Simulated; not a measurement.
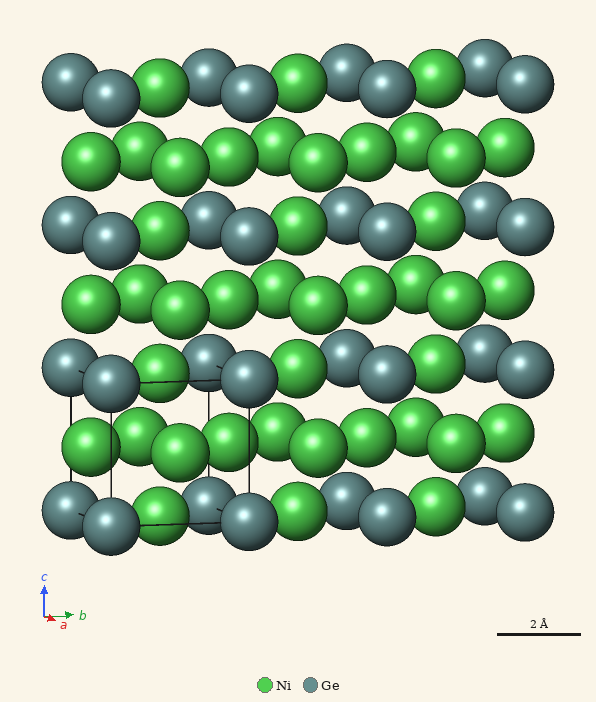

Figure 1. The structure as given in the input (spheres-only view of the cell of the calculation, repeated 1 × 3 × 3, seen slightly off an axis).

## Single-point calculation of Ni$_{3}$Ge

System: Ni$_{3}$Ge (Pm-3m, 4 atoms in the cell).
Method: DFT LDA, scalar-relativistic, plane waves, PAW, no spin polarisation.

The structure derives from a Materials Project entry. It belongs to a series of runs on one base structure; here: states by energy: transport at constant relaxation time.

### Input
```yaml
crystal:
  lattice:
    - [3.4905407635, 0.0, 0.0]
    - [0.0, 3.4905407635, 0.0]
    - [0.0, 0.0, 3.4905407635]
  atoms:
    - { symbol: Ni, position: [0.5, 0.0, 0.5] }
    - { symbol: Ni, position: [0.0, 0.5, 0.5] }
    - { symbol: Ni, position: [0.5, 0.5, 0.0] }
    - { symbol: Ge, position: [0.0, 0.0, 0.0] }
basis:
  ecutwfc: 420
kpoints:
  mp_grid: { grid: [12, 12, 12] }
hamiltonian:
  xc: lda
scf:
  occupations: { method: fermi_dirac, width: 0.15 }
output:
  eigenvalues: true
  states_by_energy: {}
checkpoint:
  read: start.run
  write: ck
  compress: false
  write_wavefunctions: false
  write_every: 100000
```

Run on 2 threads of Arm Neoverse V2, 24 GiB of memory available, shared host.

Command:
```bash
dft run input.yaml --threads 2 --pin off --max-ram 6144MiB --backend cpu --events-out ev --progress --plain --runs-dir out
```

### What the program printed
```
Engine: dft, aarch64-unknown-linux-gnu
Pseudopotentials: kind: paw
Pseudopotential: Ni, paw, valence charge 18, recommended cutoff 420 eV (normal), Ni.paw
Pseudopotential: Ge, paw, valence charge 14, recommended cutoff 420 eV (normal), Ge.paw
Functional definition: SPW92
  exchange = slater_x
  correlation = pw_c
Crystal: 4 atoms, lattice volume = 42.528 Å³
Basis set: ecut = 420 eV, 847 PW (Γ)
Bands: 41, of which v1, the nominal top of the filled ones, is band 34 counted from 1 (33 counted from 0)
Symmetry: 48 space group operations
Space group: Pm-3m (ITA 221), of the structure as read, at distance tolerance 3.5e-5 Å
k-points: 84 of 1728
Non-local potential: Ni, projectors of the file, l = 0: 3, l = 1: 2, l = 2: 3, l = 3: 1
Non-local potential: Ge, projectors of the file, l = 0: 2, l = 1: 2, l = 2: 3, l = 3: 1
PAW form: soft (Blöchl's): semilocal exchange-correlation on the pseudo side does not see the compensation charge
PAW frozen core: Ni, regenerated for the run's functional, and the local potential with it (the file was generated under x = pbe(κ = 0.804, μ = 0.2195149727645171), c = pbe(β = 0.06672455060314922))
PAW frozen core: Ge, regenerated for the run's functional, and the local potential with it (the file was generated under x = pbe(κ = 0.804, μ = 0.2195149727645171), c = pbe(β = 0.06672455060314922))
PAW one-centre angular grid: Ni, 590 points (default); XC on 64 Gauss nodes
PAW one-centre angular grid: Ge, 590 points (default); XC on 64 Gauss nodes
Initial density: read from a saved state, or passed on in memory by an earlier SCF of this step, an earlier step, the calling program or the single point that the run made first
Initial wavefunctions: pseudopotential atomic-orbital guess
Functional: x = slater, c = lda
iter 1 solved again at ethr=3.18e-8 eV; its pass at ethr=3.10e-3 eV (dr2=2.16e-5 eV) is discarded
SCF iter   1: F=—  HF=-21537.349648 eV  |F-HF|=—  |Δ(HF+E_count)|=         —  Δρ=3.93e-7  dr2=3.34e-11  ethr=3.18e-8  ⟨swp⟩=3.3  Hψ=21156  notcnv=0
eigensolver tolerance schedule: the retry pair's looser diagonalisation over-reported the residual by 645972.56 of it (diagonalisation noise at an unbounded share of the residual, at the tolerance the schedule requests for it); recorded, not acted on — ethr = c·dr2/N_el stays at c = 1.0e-1
preconditioner: auto → Kerker (q_TF=auto, 2.950 Å⁻¹)  [metal: Δε(μ)=0.071 eV  Ē_g=13.578 eV  σ=0.150 eV  W_gap=0.12  n_scr=18 (ndim 8)  ℏωp=37.8 eV  f_vac=0.000  D(μ)=1.95/eV (n_scr^D=18)]
iter 2 did not close the SCF: its close was put off for the readings that it lacked (scf_convergence_deferred on its scf_iter line)
SCF iter   2: F=-21537.349648 eV  HF=-21537.349648 eV  |F-HF|=2.55e-11  |Δ(HF+E_count)|=   1.40e-8  Δρ=3.30e-7  dr2=2.34e-11  ethr=1.00e-12  ⟨swp⟩=3.2  Hψ=9299  notcnv=0
iter 3 did not close the SCF: its close was put off for the readings that it lacked (scf_convergence_deferred on its scf_iter line)
SCF iter   3: F=-21537.349648 eV  HF=-21537.349648 eV  |F-HF|=1.46e-11  |Δ(HF+E_count)|=  3.64e-12  Δρ=1.74e-7  dr2=6.55e-12  ethr=1.00e-12  ⟨swp⟩=1.0  Hψ=3444  notcnv=0
iter 4 did not close the SCF: its close was put off for the readings that it lacked (scf_convergence_deferred on its scf_iter line)
SCF iter   4: F=-21537.349648 eV  HF=-21537.349648 eV  |F-HF|=0.00e0  |Δ(HF+E_count)|=  3.64e-12  Δρ=8.33e-8  dr2=1.50e-12  ethr=1.00e-12  ⟨swp⟩=1.0  Hψ=3444  notcnv=0
iter 5 did not close the SCF: its close was put off for the readings that it lacked (scf_convergence_deferred on its scf_iter line)
SCF iter   5: F=-21537.349648 eV  HF=-21537.349648 eV  |F-HF|=0.00e0  |Δ(HF+E_count)|=    0.00e0  Δρ=6.42e-8  dr2=8.90e-13  ethr=1.00e-12  ⟨swp⟩=1.0  Hψ=3444  notcnv=0
SCF iter   6: F=-21537.349648 eV  HF=-21537.349648 eV  |F-HF|=3.64e-12  |Δ(HF+E_count)|=    0.00e0  Δρ=4.62e-8  dr2=4.62e-13  ethr=1.00e-12  ⟨swp⟩=1.0  Hψ=7250  notcnv=0
SCF 1 converged in 6 iterations: F = -21537.349648 eV  dr2 = 4.62e-13
  greatest PAW one-centre occupation: 1.002 electrons in one spin orbital (limit 2), on the Ni atom at site 2 (counted from 0), in its partial waves of l = 1
NSCF: frozen V_eff on 8 k-points
SCF converged after 6 iterations
Free energy (F): -21537.349648 eV
Harris-Foulkes:  -21537.349648 eV  (|F-HF|=3.64e-12)
Internal energy: -21537.188967 eV  (E = F + TS)
E sigma→0 (E₀):  -21537.269307 eV
Entropy (-TS):   -0.160680 eV (-40.170 meV/atom)
Fermi energy:    19.191004 eV
--- Per-component energies (eV) ---
  E_band       = -801.429064
  E_kinetic    = 973.808010
  E_local      = -11984.842849  (includes V_loc(G=0)·N_el)
  E_nonlocal   = 2344.610883
  E_hartree    = 5085.541682
  E_xc         = -333.760880
  E_vxc        = -400.019158  (∫ρ·V_xc dr)
  E_paw        = -6637.606038  (= ΣΔE_a)
  E_vpaw       = -1906.070908  (= ΣTr[D̂ρ^β])
  E_aug_tail   = 0.001505  (compensation charges beyond the density's cutoff)
  E_ewald      = -10988.151968
  E_core_change = 3.210688  (= ΣΔE_core)
  E_smearing   = -0.160680  (= −TS)
  E_closure    = -0.000000  (closes the sum)
  Σ components = -21537.349648   (vs F -21537.349648, Δ=0.00e0)
--- Band table (eV; the first three rows and the last of 84) ---
  k-point 0: bands = ["-83.2737", "-83.2337", "-83.2337", "-44.1872", "-44.1872", "-44.1872", "-44.1239", "-44.1239", "-44.1239", "-43.9568", "-43.9568", "-43.9568", "-5.6567", "-5.6567", "-5.6402", "-5.6402", "-5.6402", "6.2379", "13.9686", "15.0855", "15.0855", "15.4883", "15.4883", "15.4883", "17.5483", "17.5483", "17.5483", "18.0750", "18.0750", "18.0750", "18.4770", "18.4770", "18.7972", "19.1131", "19.1131", "19.1131", "23.2630", "26.2048", "26.2048", "29.8055", "29.8055"]
  k-point 1: bands = ["-83.2731", "-83.2343", "-83.2337", "-44.1858", "-44.1858", "-44.1853", "-44.1244", "-44.1244", "-44.1240", "-43.9590", "-43.9577", "-43.9577", "-5.6563", "-5.6547", "-5.6401", "-5.6401", "-5.6401", "6.3192", "13.9828", "14.9426", "15.1423", "15.4769", "15.4769", "15.5084", "17.3095", "17.3095", "17.5244", "17.7895", "18.2393", "18.2393", "18.4770", "18.4848", "18.7614", "19.1132", "19.2693", "19.2693", "23.5126", "26.1995", "26.4886", "29.5665", "29.6359"]
  k-point 2: bands = ["-83.2713", "-83.2361", "-83.2337", "-44.1817", "-44.1817", "-44.1798", "-44.1257", "-44.1257", "-44.1244", "-43.9654", "-43.9605", "-43.9605", "-5.6553", "-5.6491", "-5.6401", "-5.6401", "-5.6398", "6.5593", "13.8762", "14.6214", "15.3067", "15.4364", "15.4364", "15.5660", "17.0075", "17.0075", "17.3583", "17.4565", "18.2773", "18.2773", "18.4031", "18.4716", "18.6598", "19.1134", "19.7921", "19.7921", "23.8793", "26.1840", "27.3255", "28.9656", "28.9656"]
  k-point 83: bands = ["-83.2469", "-83.2469", "-83.2469", "-44.2120", "-44.2120", "-44.2120", "-44.1397", "-44.0652", "-44.0652", "-44.0652", "-43.9235", "-43.9235", "-5.6548", "-5.6548", "-5.6548", "-5.6121", "-5.6121", "9.8470", "14.7766", "14.7766", "14.7766", "15.1494", "15.1494", "15.1494", "16.7782", "16.7782", "16.7782", "17.6810", "17.6810", "17.6810", "17.8599", "17.8599", "18.4934", "18.8742", "18.8742", "18.8742", "19.8743", "23.4586", "23.4586", "23.4586", "36.7906"]
```

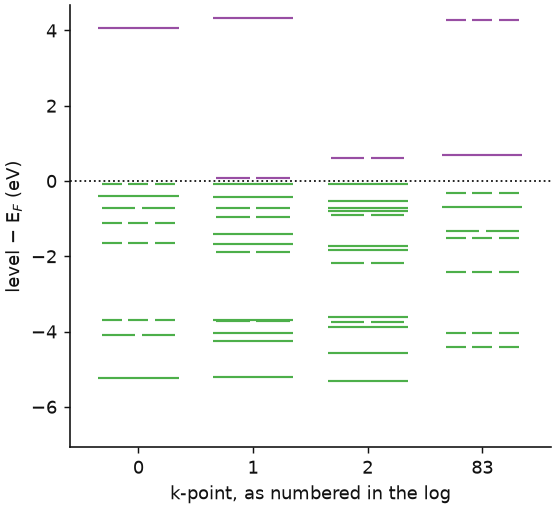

Figure 2. Kohn–Sham levels near the Fermi level (dotted) at the few k-points that the log prints; levels within 0.02 eV of each other stand side by side. The system is metallic on the full mesh.

### Results in brief

| quantity | value |
| --- | --- |
| outcome | converged |
| space group (tolerance 0.01 Å) | Pm-3m (221) |
| electrons treated | 68 |
| free energy | −21537.3496 eV |
| Fermi energy | 19.191 eV |
| gap on the k-point mesh | none (metallic) |
| wall time | 2.4 min (CPU time 4.7 min) |
| peak memory | 0.93 GiB |

Results for this metal are sensitive to the k-point mesh. The run has no spin polarisation, so a magnetic state may lie lower.
